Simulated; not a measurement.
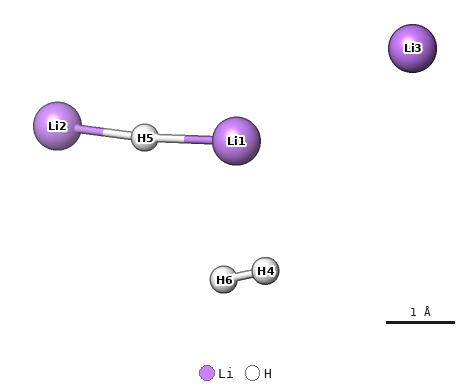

*The input geometry (ball-and-stick view, seen at a tilt; atoms are numbered from 1 in the order of the input). Sticks mark near contacts.*

## Li3H3 (charge +1): molecular dynamics

Li3H3, charge +1, multiplicity 2, computed with UKS r2SCAN/def2-SVP.

The geometry comes from this level: PBE0-D4/def2-TZVP. Figures and captions count atoms from 1; the log counts them from 0 in places.

### Input
```yaml
crystal:
  periodic: [false, false, false]
  atoms:
    - {symbol: Li, position_ang: [0.304222, 0.313426, -0.035803]}
    - {symbol: Li, position_ang: [-0.234285, -0.542419, 3.086014]}
    - {symbol: Li, position_ang: [1.880840, 2.145662, -2.357147]}
    - {symbol: H, position_ang: [-0.848156, -0.721006, -1.433547]}
    - {symbol: H, position_ang: [-0.011219, -0.162800, 1.533044]}
    - {symbol: H, position_ang: [-1.091402, -1.032851, -0.792552]}
basis:
  gaussian: {orbitals: def2-SVP}
total_charge: 1
magnetization: {spin_polarized: true, initial_magnetization: 1}
hamiltonian: {xc: {name: r2SCAN}}
md: {timestep: 0.5 fs, n_steps: 15, ensemble: nvt_nose_hoover, temperature: 700, initial_velocities: maxwell_boltzmann, seed: 407}
scf: {omitted_lower_state_checks: [starts]}
```

Launched with:
```bash
dft run in.yaml --threads 4 --pin off --events-out ev --progress --plain --max-ram 3916MiB
```

### What the program printed
```
Functional definition: r2SCAN
  name "r2SCAN"
  cite "Furness, Kaplan, Ning, Perdew & Sun, J. Phys. Chem. Lett. 11, 8208 (2020) doi:10.1021/acs.jpclett.0c02405"
  cite "Furness, Kaplan, Ning, Perdew & Sun, J. Phys. Chem. Lett. 11, 9248 (2020) doi:10.1021/acs.jpclett.0c03077"
  parent r2scan
  parameter k0 = 0.174
  parameter k1 = 0.065
  parameter a1 = 4.9479
  exchange = r2scan_x(k0 = k0, k1 = k1, a1 = a1)
  correlation = r2scan_c
these checks for a lower state are left out or cut short: starts
593 factors; integrals over basis functions are off by at most 3.5e-4 eV
mean field evaluation 1: about -652.0403 eV, gradient 1.6e1 eV
mean field evaluation 2: about -655.0844 eV, gradient 7.3e0 eV
mean field evaluation 4: about -655.6956 eV, gradient 2.6e-1 eV
mean field evaluation 8: about -655.6954 eV, gradient 7.1e-3 eV
mean field -655.69535820 eV, -24.0963599676 hartree, gradient 1.8e-5 eV, S^2 0.750068; 0 other end points of the search recorded, 0 dependent functions left out
the calculation of the forces begins
reference -655.69538751 eV, -24.0963610446 hartree; 6, 5 occupied and 36, 37 virtual orbitals, 593 factors
md step     0: t =     0.00 fs  T =   700.0 K  F+E_penalty+E_count = -655.69535820 eV  E_kin = 0.361928 eV  conserved = -655.33343020 eV  (23 SCF iters)
these checks for a lower state are left out or cut short: starts, cluster_reference, orbital_swaps, neighbouring_geometries, increment
593 factors; integrals over basis functions are off by at most 3.6e-4 eV
mean field evaluation 16: about -655.6946 eV, gradient 1.8e-3 eV
mean field -655.69385813 eV, -24.0963048411 hartree, gradient 8.7e-6 eV, S^2 0.750076; 0 other end points of the search recorded, 0 dependent functions left out
[... from here on the field's lines of each further geometry are left out, up to the last ...]
md step     1: t =     0.50 fs  T =   697.5 K  F+E_penalty+E_count = -655.69385813 eV  E_kin = 0.360647 eV  conserved = -655.33321117 eV  (27 SCF iters)
md step     2: t =     1.00 fs  T =   663.1 K  F+E_penalty+E_count = -655.67531289 eV  E_kin = 0.342836 eV  conserved = -655.33247696 eV  (25 SCF iters)
md step     3: t =     1.50 fs  T =   616.5 K  F+E_penalty+E_count = -655.65050027 eV  E_kin = 0.318778 eV  conserved = -655.33172329 eV  (26 SCF iters)
md step     4: t =     2.00 fs  T =   579.9 K  F+E_penalty+E_count = -655.63106791 eV  E_kin = 0.299834 eV  conserved = -655.33123799 eV  (22 SCF iters)
md step     5: t =     2.50 fs  T =   567.9 K  F+E_penalty+E_count = -655.62472345 eV  E_kin = 0.293605 eV  conserved = -655.33112781 eV  (22 SCF iters)
md step     6: t =     3.00 fs  T =   583.8 K  F+E_penalty+E_count = -655.63324791 eV  E_kin = 0.301859 eV  conserved = -655.33140581 eV  (23 SCF iters)
md step     7: t =     3.50 fs  T =   619.3 K  F+E_penalty+E_count = -655.65220232 eV  E_kin = 0.320210 eV  conserved = -655.33201996 eV  (22 SCF iters)
md step     8: t =     4.00 fs  T =   656.0 K  F+E_penalty+E_count = -655.67192420 eV  E_kin = 0.339164 eV  conserved = -655.33280179 eV  (23 SCF iters)
md step     9: t =     4.50 fs  T =   671.5 K  F+E_penalty+E_count = -655.68051619 eV  E_kin = 0.347188 eV  conserved = -655.33338430 eV  (23 SCF iters)
md step    10: t =     5.00 fs  T =   651.0 K  F+E_penalty+E_count = -655.66976329 eV  E_kin = 0.336572 eV  conserved = -655.33326318 eV  (22 SCF iters)
md step    11: t =     5.50 fs  T =   600.3 K  F+E_penalty+E_count = -655.64250691 eV  E_kin = 0.310358 eV  conserved = -655.33223728 eV  (22 SCF iters)
md step    12: t =     6.00 fs  T =   549.0 K  F+E_penalty+E_count = -655.61472217 eV  E_kin = 0.283831 eV  conserved = -655.33099689 eV  (20 SCF iters)
md step    13: t =     6.50 fs  T =   530.2 K  F+E_penalty+E_count = -655.60475274 eV  E_kin = 0.274120 eV  conserved = -655.33075737 eV  (21 SCF iters)
md step    14: t =     7.00 fs  T =   550.2 K  F+E_penalty+E_count = -655.61609939 eV  E_kin = 0.284476 eV  conserved = -655.33177014 eV  (21 SCF iters)
the calculation of the forces begins
reference -655.63396185 eV, -24.0941036933 hartree; 6, 5 occupied and 36, 37 virtual orbitals, 593 factors
these checks for a lower state are left out or cut short: starts
593 factors; integrals over basis functions are off by at most 4.6e-4 eV
mean field -655.63393398 eV, -24.0941026690 hartree, gradient 6.0e-5 eV, S^2 0.750086; 0 other end points of the search recorded, 0 dependent functions left out
the calculation of the forces begins
reference -655.63396185 eV, -24.0941036933 hartree; 6, 5 occupied and 36, 37 virtual orbitals, 593 factors
md step    15: t =     7.50 fs  T =   582.4 K  F+E_penalty+E_count = -655.63393398 eV  E_kin = 0.301137 eV  conserved = -655.33296987 eV  (12 SCF iters)
```

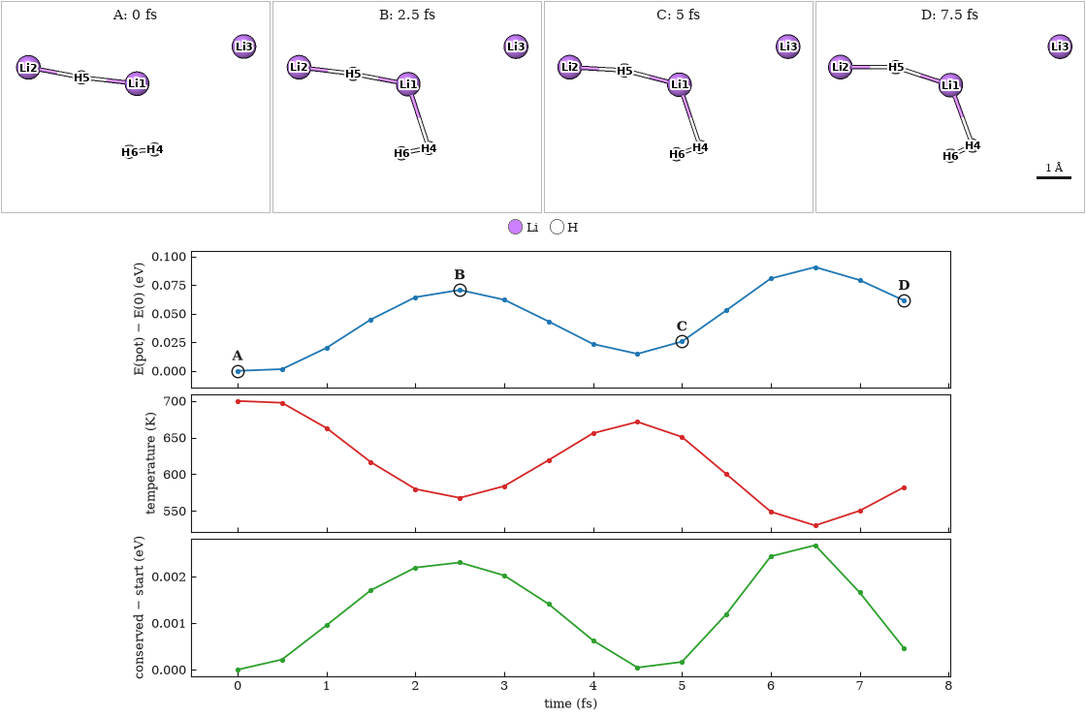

*Frames of the molecular dynamics (ball-and-stick, seen at a tilt) above the curves, on which the letters mark them.*

The trajectory kept here has 16 frames over 7.5 fs. The temperature starts at 700 K, ranges from 530 to 700 K and averages 599 K over the second half. The potential energy ends 0.061 eV above its first value. The conserved quantity stays within 0.0027 eV. After an unweighted best fit of the last frame on the first, the root-mean-square displacement is 0.17 Å.

```
Total energy: -655.63396185 eV, -24.0941036933 hartree
Atom 0 at     0.303039     0.228461    -0.054174 Å, force     0.169405     0.119381     0.106194 eV/Å
Atom 1 at    -0.271318    -0.539539     3.162525 Å, force     0.121561     0.066752    -0.135300 eV/Å
Atom 2 at     1.878748     2.184242    -2.395794 Å, force    -0.054899    -0.074535     0.072408 eV/Å
Atom 3 at    -0.738363    -0.616044    -1.480379 Å, force     0.544444     0.376975    -0.773776 eV/Å
Atom 4 at     0.265491    -0.088002     1.641756 Å, force    -0.209066    -0.087451     0.015772 eV/Å
Atom 5 at    -1.200389    -0.913077    -0.988637 Å, force    -0.571446    -0.401122     0.714702 eV/Å
Dipole moment:     0.105806     0.216492     0.442209 e Å
Checks for a lower state left out: starts
```

### Trajectory as extended XYZ (Å, eV, eV/Å), 15 of the 16 frames kept, from step=0 to step=15
```
6
Properties=species:S:1:pos:R:3:forces:R:3 step=0 time_fs=0.0 energy=-655.69536 temperature=700.0
Li    0.3042    0.3134   -0.0358    0.0513   0.0674  -0.1567
Li   -0.2343   -0.5424    3.0860   -0.0139  -0.0258   0.1171
Li    1.8808    2.1457   -2.3571   -0.0388  -0.0446   0.0526
H    -0.8482   -0.7210   -1.4335    0.1199   0.1532  -0.3131
H    -0.0112   -0.1628    1.5330   -0.0031  -0.0030  -0.0003
H    -1.0914   -1.0329   -0.7926   -0.1153  -0.1473   0.3004
6
Properties=species:S:1:pos:R:3:forces:R:3 step=1 time_fs=0.5 energy=-655.69386 temperature=697.5
Li    0.3039    0.3076   -0.0368    0.0575   0.0702  -0.1533
Li   -0.2368   -0.5422    3.0911   -0.0078  -0.0205   0.1004
Li    1.8808    2.1484   -2.3599   -0.0415  -0.0480   0.0535
H    -0.8351   -0.7081   -1.4482   -0.1586  -0.1858   0.3806
H     0.0084   -0.1572    1.5396   -0.0155  -0.0101   0.0113
H    -1.1045   -1.0309   -0.7938    0.1658   0.1942  -0.3925
6
Properties=species:S:1:pos:R:3:forces:R:3 step=2 time_fs=1.0 energy=-655.67531 temperature=663.1
Li    0.3037    0.3017   -0.0378    0.0630   0.0722  -0.1483
Li   -0.2394   -0.5421    3.0961   -0.0011  -0.0148   0.0827
Li    1.8808    2.1511   -2.3626   -0.0442  -0.0515   0.0544
H    -0.8224   -0.6956   -1.4618   -0.4109  -0.4556   0.9184
H     0.0280   -0.1516    1.5462   -0.0277  -0.0169   0.0227
H    -1.1171   -1.0285   -0.7960    0.4209   0.4666  -0.9298
6
Properties=species:S:1:pos:R:3:forces:R:3 step=3 time_fs=1.5 energy=-655.65050 temperature=616.5
Li    0.3034    0.2959   -0.0389    0.0683   0.0739  -0.1411
Li   -0.2419   -0.5419    3.1013    0.0061  -0.0090   0.0640
Li    1.8807    2.1538   -2.3652   -0.0468  -0.0549   0.0552
H    -0.8107   -0.6842   -1.4733   -0.6092  -0.6400   1.2734
H     0.0476   -0.1461    1.5528   -0.0398  -0.0232   0.0334
H    -1.1288   -1.0249   -0.8005    0.6215   0.6532  -1.2850
6
Properties=species:S:1:pos:R:3:forces:R:3 step=4 time_fs=2.0 energy=-655.63107 temperature=579.9
Li    0.3032    0.2901   -0.0400    0.0741   0.0759  -0.1316
Li   -0.2444   -0.5417    3.1064    0.0139  -0.0028   0.0449
Li    1.8807    2.1564   -2.3679   -0.0489  -0.0580   0.0561
H    -0.8005   -0.6743   -1.4818   -0.7419  -0.7406   1.4539
H     0.0670   -0.1406    1.5595   -0.0522  -0.0293   0.0430
H    -1.1390   -1.0198   -0.8080    0.7551   0.7547  -1.4663
6
Properties=species:S:1:pos:R:3:forces:R:3 step=5 time_fs=2.5 energy=-655.62472 temperature=567.9
Li    0.3030    0.2843   -0.0412    0.0809   0.0789  -0.1195
Li   -0.2470   -0.5416    3.1115    0.0222   0.0036   0.0256
Li    1.8806    2.1591   -2.3706   -0.0506  -0.0605   0.0572
H    -0.7921   -0.6662   -1.4868   -0.8028  -0.7630   1.4749
H     0.0864   -0.1352    1.5663   -0.0650  -0.0353   0.0509
H    -1.1473   -1.0129   -0.8190    0.8151   0.7764  -1.4893
6
Properties=species:S:1:pos:R:3:forces:R:3 step=6 time_fs=3.0 energy=-655.63325 temperature=583.8
Li    0.3028    0.2786   -0.0424    0.0892   0.0831  -0.1047
Li   -0.2495   -0.5414    3.1167    0.0312   0.0102   0.0065
Li    1.8805    2.1617   -2.3732   -0.0515  -0.0624   0.0586
H    -0.7855   -0.6600   -1.4882   -0.7841  -0.7096   1.3453
H     0.1055   -0.1298    1.5733   -0.0783  -0.0414   0.0568
H    -1.1537   -1.0041   -0.8336    0.7935   0.7201  -1.3626
6
Properties=species:S:1:pos:R:3:forces:R:3 step=8 time_fs=4.0 energy=-655.67192 temperature=656.0
Li    0.3025    0.2672   -0.0450    0.1096   0.0945  -0.0683
Li   -0.2545   -0.5411    3.1270    0.0506   0.0238  -0.0303
Li    1.8802    2.1668   -2.3784   -0.0518  -0.0643   0.0620
H    -0.7778   -0.6522   -1.4821   -0.4528  -0.3627   0.6344
H     0.1433   -0.1195    1.5876   -0.1067  -0.0540   0.0617
H    -1.1611   -0.9817   -0.8719    0.4511   0.3627  -0.6596
6
Properties=species:S:1:pos:R:3:forces:R:3 step=9 time_fs=4.5 energy=-655.68052 temperature=671.5
Li    0.3025    0.2616   -0.0463    0.1204   0.1006  -0.0475
Li   -0.2570   -0.5409    3.1322    0.0607   0.0306  -0.0476
Li    1.8801    2.1694   -2.3809   -0.0514  -0.0647   0.0639
H    -0.7759   -0.6499   -1.4762   -0.1156  -0.0686   0.0675
H     0.1618   -0.1145    1.5949   -0.1215  -0.0602   0.0605
H    -1.1630   -0.9690   -0.8939    0.1074   0.0622  -0.0968
6
Properties=species:S:1:pos:R:3:forces:R:3 step=10 time_fs=5.0 energy=-655.66976 temperature=651.0
Li    0.3024    0.2559   -0.0476    0.1307   0.1062  -0.0254
Li   -0.2595   -0.5407    3.1373    0.0710   0.0373  -0.0642
Li    1.8799    2.1719   -2.3835   -0.0511  -0.0651   0.0657
H    -0.7742   -0.6477   -1.4702    0.3186   0.2778  -0.5774
H     0.1800   -0.1096    1.6025   -0.1365  -0.0661   0.0572
H    -1.1645   -0.9561   -0.9161   -0.3328  -0.2901   0.5441
6
Properties=species:S:1:pos:R:3:forces:R:3 step=11 time_fs=5.5 energy=-655.64251 temperature=600.3
Li    0.3025    0.2504   -0.0489    0.1403   0.1109  -0.0021
Li   -0.2619   -0.5405    3.1424    0.0814   0.0438  -0.0799
Li    1.8797    2.1744   -2.3860   -0.0510  -0.0658   0.0674
H    -0.7717   -0.6449   -1.4656    0.7741   0.6109  -1.1777
H     0.1979   -0.1049    1.6101   -0.1515  -0.0717   0.0519
H    -1.1669   -0.9439   -0.9371   -0.7933  -0.6281   1.1404
6
Properties=species:S:1:pos:R:3:forces:R:3 step=12 time_fs=6.0 energy=-655.61472 temperature=549.0
Li    0.3025    0.2448   -0.0503    0.1489   0.1146   0.0227
Li   -0.2643   -0.5403    3.1475    0.0917   0.0500  -0.0949
Li    1.8795    2.1769   -2.3885   -0.0512  -0.0669   0.0690
H    -0.7674   -0.6406   -1.4638    1.1165   0.8334  -1.5640
H     0.2154   -0.1004    1.6179   -0.1664  -0.0766   0.0448
H    -1.1711   -0.9331   -0.9553   -1.1396  -0.8545   1.5224
6
Properties=species:S:1:pos:R:3:forces:R:3 step=13 time_fs=6.5 energy=-655.60475 temperature=530.2
Li    0.3026    0.2393   -0.0516    0.1567   0.1173   0.0492
Li   -0.2667   -0.5401    3.1525    0.1019   0.0559  -0.1091
Li    1.8793    2.1794   -2.3909   -0.0519  -0.0687   0.0703
H    -0.7605   -0.6344   -1.4657    1.2061   0.8620  -1.6034
H     0.2326   -0.0961    1.6258   -0.1810  -0.0809   0.0362
H    -1.1781   -0.9245   -0.9699   -1.2319  -0.8856   1.5568
6
Properties=species:S:1:pos:R:3:forces:R:3 step=14 time_fs=7.0 energy=-655.61610 temperature=550.2
Li    0.3028    0.2339   -0.0529    0.1636   0.1189   0.0772
Li   -0.2690   -0.5398    3.1576    0.1118   0.0615  -0.1226
Li    1.8790    2.1818   -2.3934   -0.0532  -0.0713   0.0715
H    -0.7506   -0.6260   -1.4715    0.9908   0.6861  -1.2953
H     0.2493   -0.0919    1.6337   -0.1952  -0.0845   0.0265
H    -1.1880   -0.9179   -0.9808   -1.0178  -0.7108   1.2428
6
Properties=species:S:1:pos:R:3:forces:R:3 step=15 time_fs=7.5 energy=-655.63393 temperature=582.4
Li    0.3030    0.2285   -0.0542    0.1694   0.1194   0.1062
Li   -0.2713   -0.5395    3.1625    0.1216   0.0668  -0.1353
Li    1.8787    2.1842   -2.3958   -0.0549  -0.0745   0.0724
H    -0.7384   -0.6160   -1.4804    0.5444   0.3770  -0.7738
H     0.2655   -0.0880    1.6418   -0.2091  -0.0875   0.0158
H    -1.2004   -0.9131   -0.9886   -0.5714  -0.4011   0.7147
```

### Key numbers

```csv
quantity,value
outcome,finished
mean temperature over the second half,599 K
trajectory,"15 steps, 7.5 fs"
ensemble,nvt_nose_hoover
temperature in the input,700 K
time step,0.5 fs
potential energy (last step),−655.6340 eV
⟨S²⟩ (last step),0.750
SCF solution under orbital rotations (last step),stable
largest force (length of the vector) (last step),1.018 eV/Å
hardware,"4 threads of Arm Neoverse V1, 23 GiB of memory available, shared host"
wall time,13 s (CPU time 47 s)
peak memory,0.17 GiB
```

### Remarks

So short a trajectory is not equilibrated.
